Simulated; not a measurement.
C2H9ClSi: geometry relaxation

System: C2H9ClSi.
Method: RKS PBE0-D4/def2-SVP.

The input holds or restrains some coordinates. Forces given for the steps count only the free coordinates. Figures and captions count atoms from 1; the log counts them from 0 in places.

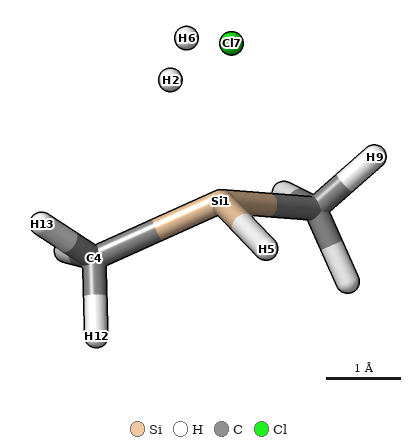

Fig. 1: The input geometry (stick view, seen at a tilt; atoms are numbered from 1 in the order of the input). Bond lengths as drawn: C–H 1.08 to 1.09 Å, C–Si 1.90 Å and H–Si 1.47 Å.

The input
```yaml
crystal:
  periodic: [false, false, false]
  atoms:
    - {symbol: Si, position_ang: [-0.071400, 0.092600, -0.436500]}
    - {symbol: H, position_ang: [1.470400, 0.292000, 0.742200]}
    - {symbol: C, position_ang: [-1.052500, 1.264000, 0.689300]}
    - {symbol: C, position_ang: [-0.040200, -1.776800, -0.113300]}
    - {symbol: H, position_ang: [-0.615300, 0.274000, -1.795500]}
    - {symbol: H, position_ang: [2.079900, 0.697700, -0.040900]}
    - {symbol: Cl, position_ang: [2.115300, 1.119800, -1.624100]}
    - {symbol: H, position_ang: [-0.917600, 1.041900, 1.742400]}
    - {symbol: H, position_ang: [-0.749600, 2.293200, 0.529300]}
    - {symbol: H, position_ang: [-2.113600, 1.199800, 0.470200]}
    - {symbol: H, position_ang: [-0.029600, -2.011900, 0.946100]}
    - {symbol: H, position_ang: [-0.913000, -2.253200, -0.549400]}
    - {symbol: H, position_ang: [0.837100, -2.232900, -0.559700]}
basis:
  gaussian: {orbitals: def2-SVP}
hamiltonian: {xc: pbe0, dispersion: d4}
relax: {f_tol: 0.04, max_steps: 150, escape_saddle: false, constraints: [{distance: [0, 6]}, {distance: [1, 5]}, {distance: [0, 1]}, {distance: [5, 6]}]}
```

Machine: 8 threads of Arm Neoverse V2, 23 GiB of memory available, shared host.

Launch command:
```bash
dft run in.yaml --threads 8 --pin off --events-out ev --progress --plain --max-ram 19148MiB
```

What the program printed
```
Functional definition: PBE0
  name "PBE0"
  cite "Adamo & Barone, J. Chem. Phys. 110, 6158 (1999) doi:10.1063/1.478522"
  cite "Perdew, Burke & Ernzerhof, Phys. Rev. Lett. 77, 3865 (1996) doi:10.1103/PhysRevLett.77.3865"
  parent pbe
  parameter a = 0.25
  parameter kappa = 0.804
  parameter beta = 0.06672455060314922
  exchange = (1 - a)*pbe_x(kappa = kappa, mu = beta*pi^2/3) + a*exact_x
  correlation = pbe_c(beta = beta)
1166 factors; integrals over basis functions are off by at most 4.4e-4 eV
mean field evaluation 1: about -22594.4030 eV, gradient 5.5e1 eV
mean field evaluation 2: about -22592.5128 eV, gradient 5.8e1 eV
mean field evaluation 4: about -22601.5280 eV, gradient 1.1e0 eV
mean field evaluation 8: about -22601.5412 eV, gradient 1.0e-2 eV
mean field -22601.54119214 eV, -830.5913189363 hartree, gradient 5.7e-5 eV, S^2 0.000000; 0 other end points of the search recorded, 0 dependent functions left out
the calculation of the forces begins
reference -22601.54122040 eV, -830.5913199747 hartree; 26, 26 occupied and 83, 83 virtual orbitals, 1166 factors
relax step   1: F+E_penalty+E_count = -22601.78375537 eV  Δ(F+E_penalty+E_count) = +0.000e0 eV  max|allowed force component| = 8.658e-1 eV/Å  Δτ_max = 0.0000 Å  (25 SCF iters, accepted)
  distance Si 0 - Cl 6 held at 2.692061 Å   reaction = +1.9222e-1 eV/Å
  distance H 1 - H 5 held at 1.072067 Å   reaction = +1.2568e0 eV/Å
  distance Si 0 - H 1 held at 1.950959 Å   reaction = +6.7207e-1 eV/Å
  distance H 5 - Cl 6 held at 1.638885 Å   reaction = +3.8595e-1 eV/Å
these checks for a lower state are left out or cut short: starts, cluster_reference, orbital_swaps, neighbouring_geometries, increment
1166 factors; integrals over basis functions are off by at most 4.5e-4 eV
mean field evaluation 16: about -22601.5904 eV, gradient 5.1e0 eV
mean field -22601.69607255 eV, -830.5970106864 hartree, gradient 2.4e-5 eV, S^2 0.000000; 0 other end points of the search recorded, 0 dependent functions left out
the calculation of the forces begins
reference -22601.69610078 eV, -830.5970117240 hartree; 26, 26 occupied and 83, 83 virtual orbitals, 1166 factors
relax step   2: F+E_penalty+E_count = -22601.93621168 eV  Δ(F+E_penalty+E_count) = -1.525e-1 eV  max|allowed force component| = 3.366e-1 eV/Å  Δτ_max = 0.2101 Å  (28 SCF iters, accepted)
  distance Si 0 - Cl 6 held at 2.692061 Å   reaction = +3.0522e-1 eV/Å
  distance H 1 - H 5 held at 1.072067 Å   reaction = +1.3104e0 eV/Å
  distance Si 0 - H 1 held at 1.950959 Å   reaction = +5.9630e-1 eV/Å
  distance H 5 - Cl 6 held at 1.638885 Å   reaction = +3.1309e-1 eV/Å
these checks for a lower state are left out or cut short: starts, cluster_reference, orbital_swaps, neighbouring_geometries, increment
1166 factors; integrals over basis functions are off by at most 4.5e-4 eV
mean field -22601.70556399 eV, -830.5973594905 hartree, gradient 7.4e-6 eV, S^2 0.000000; 0 other end points of the search recorded, 0 dependent functions left out
the calculation of the forces begins
reference -22601.70559211 eV, -830.5973605236 hartree; 26, 26 occupied and 83, 83 virtual orbitals, 1166 factors
relax step   3: F+E_penalty+E_count = -22601.94702487 eV  Δ(F+E_penalty+E_count) = -1.081e-2 eV  max|allowed force component| = 8.357e-2 eV/Å  Δτ_max = 0.0730 Å  (28 SCF iters, accepted)
  distance Si 0 - Cl 6 held at 2.692061 Å   reaction = +4.8323e-1 eV/Å
  distance H 1 - H 5 held at 1.072067 Å   reaction = +1.3780e0 eV/Å
  distance Si 0 - H 1 held at 1.950959 Å   reaction = +6.0652e-1 eV/Å
  distance H 5 - Cl 6 held at 1.638885 Å   reaction = +1.6355e-1 eV/Å
these checks for a lower state are left out or cut short: starts, cluster_reference, orbital_swaps, neighbouring_geometries, increment
1166 factors; integrals over basis functions are off by at most 4.5e-4 eV
mean field evaluation 32: about -22601.7072 eV, gradient 6.6e-2 eV
mean field -22601.70717297 eV, -830.5974186192 hartree, gradient 7.6e-6 eV, S^2 0.000000; 0 other end points of the search recorded, 0 dependent functions left out
the calculation of the forces begins
reference -22601.70720108 eV, -830.5974196522 hartree; 26, 26 occupied and 83, 83 virtual orbitals, 1166 factors
relax step   4: F+E_penalty+E_count = -22601.94871651 eV  Δ(F+E_penalty+E_count) = -1.692e-3 eV  max|allowed force component| = 3.754e-2 eV/Å  Δτ_max = 0.0191 Å  (29 SCF iters, accepted)
```

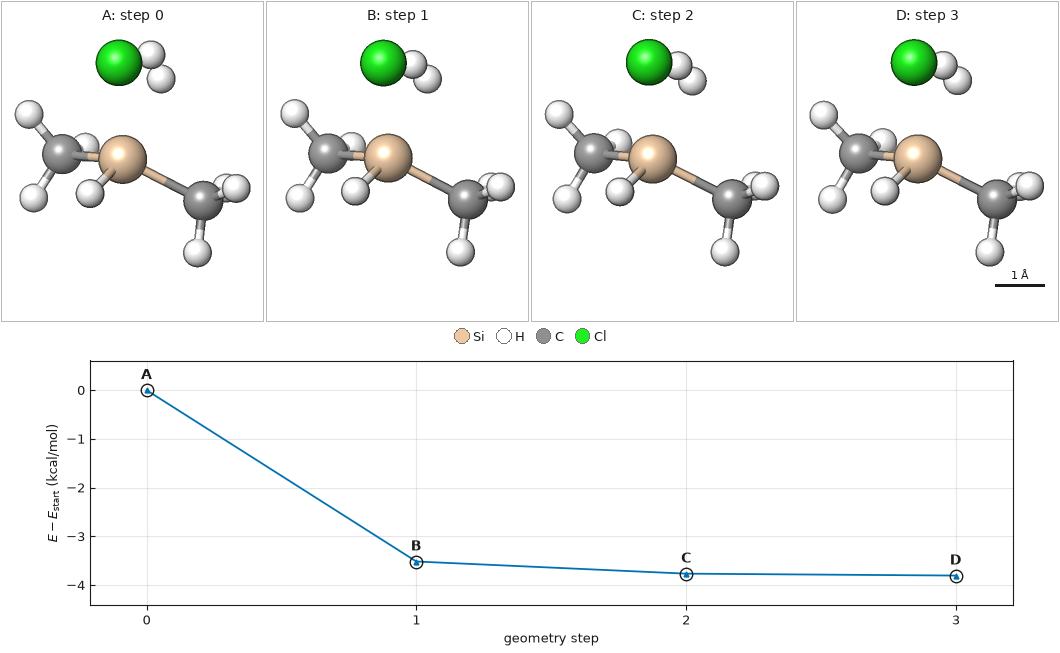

Fig. 2: Frames of the restrained relaxation (ball-and-stick view, seen at a tilt) above the curves, on which the letters mark them (the first geometry is step 0 here and step 1 in the log).

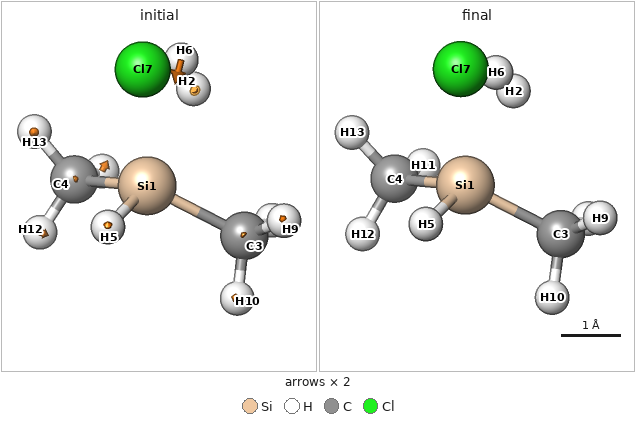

Fig. 3: Before (left) and after (right) the restrained relaxation, at one scale (ball-and-stick view, seen at a tilt). The orange arrows give the displacements, magnified 2 times. The atom that moves furthest after the best rigid fit is H6 (0.23 Å). By element the largest moves are H 0.23 Å, C 0.04 Å, Si 0.01 Å, Cl 0.01 Å. Distances before and after: Si1–C3 1.898 → 1.863 Å, C3–H10 1.085 → 1.103 Å, Si1–H5 1.475 → 1.492 Å, C3–H8 1.085 → 1.099 Å. After 3 geometry steps the energy has fallen by 3.80 kcal/mol. Largest force component: 0.87 eV/Å at the start, 0.038 eV/Å at the end. (Atoms are counted from 1 in the order of the input.)

```
  distance Si 0 - Cl 6 held at 2.692061 Å   reaction = +4.8797e-1 eV/Å
  distance H 1 - H 5 held at 1.072067 Å   reaction = +1.3410e0 eV/Å
  distance Si 0 - H 1 held at 1.950959 Å   reaction = +5.7413e-1 eV/Å
  distance H 5 - Cl 6 held at 1.638885 Å   reaction = +1.9002e-1 eV/Å
1166 factors; integrals over basis functions are off by at most 4.5e-4 eV
mean field -22601.70717297 eV, -830.5974186192 hartree, gradient 7.6e-6 eV, S^2 0.000000; 1 other end points of the search recorded, 0 dependent functions left out
the calculation of the forces begins
reference -22601.70720108 eV, -830.5974196522 hartree; 26, 26 occupied and 83, 83 virtual orbitals, 1166 factors
Total energy: -22601.94874462 eV, -830.6062962138 hartree
Atom 0 at    -0.060812     0.092952    -0.429197 Å, force     0.831739     0.241807     0.146581 eV/Å
Atom 1 at     1.423861     0.263601     0.824943 Å, force     0.110108     0.416763    -1.501783 eV/Å
Atom 2 at    -1.024038     1.235899     0.683229 Å, force    -0.015840    -0.004126    -0.005519 eV/Å
Atom 3 at    -0.027175    -1.740121    -0.095547 Å, force     0.001053    -0.010683     0.019526 eV/Å
Atom 4 at    -0.560435     0.296096    -1.820798 Å, force     0.004859    -0.006623     0.008814 eV/Å
Atom 5 at     1.862970     0.639526    -0.077938 Å, force    -0.518974    -0.412338     0.950407 eV/Å
Atom 6 at     2.121840     1.121957    -1.622668 Å, force    -0.420354    -0.242966     0.395598 eV/Å
Atom 7 at    -0.889129     0.998856     1.748329 Å, force    -0.001314     0.006290    -0.008313 eV/Å
Atom 8 at    -0.698906     2.273657     0.508936 Å, force    -0.004656    -0.006421     0.006334 eV/Å
Atom 9 at    -2.093346     1.172240     0.420222 Å, force     0.011955     0.008120     0.007771 eV/Å
Atom 10 at     0.064009    -1.964361     0.977952 Å, force     0.001483    -0.001256    -0.037536 eV/Å
Atom 11 at    -0.947620    -2.198186    -0.495259 Å, force     0.023000     0.007026     0.011728 eV/Å
Atom 12 at     0.828679    -2.191916    -0.622106 Å, force    -0.023059     0.004408     0.006393 eV/Å
Dipole moment:    -0.579635    -0.306084     0.437924 e Å
```

Trajectory as extended XYZ (Å, eV, eV/Å), 4 frames, from step=1 to step=4
```
13
Properties=species:S:1:pos:R:3:forces:R:3 step=1 energy=-22601.78376
Si   -0.0714    0.0926   -0.4365    0.8341   0.0916   0.7146
H     1.4704    0.2920    0.7422    0.2989   0.3348  -0.8862
C    -1.0525    1.2640    0.6893    0.5627  -0.6519  -0.2828
C    -0.0402   -1.7768   -0.1133   -0.0036   0.8658   0.1152
H    -0.6153    0.2740   -1.7955   -0.0274   0.0878  -0.3526
H     2.0799    0.6977   -0.0409   -1.2873  -0.5306   0.3981
Cl    2.1153    1.1198   -1.6241   -0.3012  -0.1908   0.3569
H    -0.9176    1.0419    1.7424    0.1797  -0.1703   0.5074
H    -0.7496    2.2932    0.5293    0.2370   0.5078  -0.1905
H    -2.1136    1.1998    0.4702   -0.5572  -0.1138  -0.2965
H    -0.0296   -2.0119    0.9461    0.0786  -0.0021   0.5535
H    -0.9130   -2.2532   -0.5494   -0.4985  -0.1054  -0.3415
H     0.8371   -2.2329   -0.5597    0.4842  -0.1229  -0.2956
13
Properties=species:S:1:pos:R:3:forces:R:3 step=2 energy=-22601.93621
Si   -0.0467    0.0959   -0.4184    0.6151   0.1361   0.2783
H     1.4588    0.2722    0.8098   -0.0069   0.3792  -1.4739
C    -1.0285    1.2507    0.6939    0.1826  -0.2715  -0.1224
C    -0.0282   -1.7568   -0.0992   -0.0346   0.3366   0.0382
H    -0.5652    0.2934   -1.8031    0.0273   0.0142  -0.0160
H     1.8843    0.6482   -0.0996   -0.4952  -0.3827   0.8556
Cl    2.1138    1.1262   -1.6503   -0.3887  -0.2485   0.4563
H    -0.8978    1.0246    1.7578    0.0546  -0.0411   0.1325
H    -0.7189    2.2883    0.5197    0.0673   0.1242  -0.0555
H    -2.0954    1.1756    0.4402   -0.0925  -0.0286  -0.0800
H    -0.0148   -1.9947    0.9704    0.0422   0.0023   0.1446
H    -0.9170   -2.2135   -0.5567   -0.0933   0.0022  -0.0698
H     0.8555   -2.2100   -0.5644    0.1223  -0.0223  -0.0879
13
Properties=species:S:1:pos:R:3:forces:R:3 step=3 energy=-22601.94703
Si   -0.0649    0.0953   -0.4384    0.8605   0.2087   0.2637
H     1.4150    0.2543    0.8228    0.1542   0.4530  -1.5191
C    -1.0202    1.2392    0.6856   -0.0123  -0.0497  -0.0648
C    -0.0234   -1.7397   -0.0958   -0.0480   0.0260  -0.0105
H    -0.5735    0.2971   -1.8277    0.0200  -0.0046   0.0167
H     1.8556    0.6342   -0.0777   -0.5195  -0.4365   1.0157
Cl    2.1263    1.1209   -1.6191   -0.4662  -0.2463   0.3609
H    -0.8771    1.0066    1.7506    0.0141  -0.0084  -0.0203
H    -0.7022    2.2777    0.5053   -0.0030   0.0054   0.0016
H    -2.0908    1.1676    0.4315   -0.0086   0.0242   0.0068
H     0.0507   -1.9639    0.9802    0.0065   0.0319  -0.0717
H    -0.9374   -2.1995   -0.5088    0.0363  -0.0136   0.0148
H     0.8420   -2.1897   -0.6086   -0.0339   0.0100   0.0062
13
Properties=species:S:1:pos:R:3:forces:R:3 step=4 energy=-22601.94872
Si   -0.0608    0.0930   -0.4292    0.8317   0.2418   0.1466
H     1.4239    0.2636    0.8249    0.1101   0.4168  -1.5018
C    -1.0240    1.2359    0.6832   -0.0158  -0.0041  -0.0055
C    -0.0272   -1.7401   -0.0955    0.0011  -0.0107   0.0195
H    -0.5604    0.2961   -1.8208    0.0049  -0.0066   0.0088
H     1.8630    0.6395   -0.0779   -0.5190  -0.4123   0.9504
Cl    2.1218    1.1220   -1.6227   -0.4204  -0.2430   0.3956
H    -0.8891    0.9989    1.7483   -0.0013   0.0063  -0.0083
H    -0.6989    2.2737    0.5089   -0.0047  -0.0064   0.0063
H    -2.0933    1.1722    0.4202    0.0120   0.0081   0.0078
H     0.0640   -1.9644    0.9780    0.0015  -0.0013  -0.0375
H    -0.9476   -2.1982   -0.4953    0.0230   0.0070   0.0117
H     0.8287   -2.1919   -0.6221   -0.0231   0.0044   0.0064
```

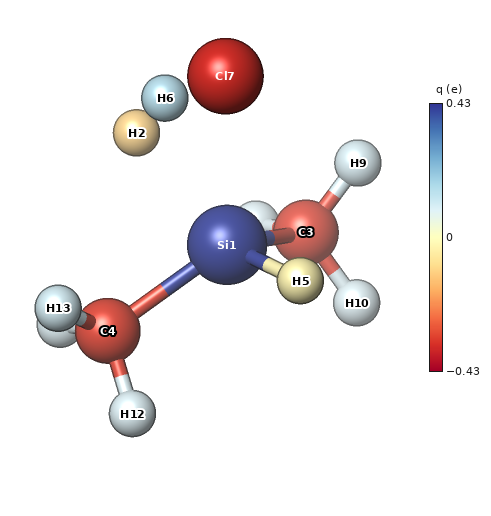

Fig. 4: Mulliken charges, as the colour of each atom (ball-and-stick view, seen at a tilt; atoms are numbered from 1 in the order of the input). By element: Si +0.41, H −0.11 to +0.16, C −0.32 and Cl −0.35 e.

Results in brief

```csv
quantity,value
outcome,converged under the restraints of the input
total energy,−22601.9487 eV
mean-field energy,−22601.7072 eV
dispersion energy,−0.2415 eV
SCF solution under orbital rotations,stable
"largest force (length of the vector) at the end, held atoms and coordinates included",1.562 eV/Å
dipole moment,3.79 D
wall time,3.9 s (CPU time 26 s)
peak memory,0.25 GiB
```
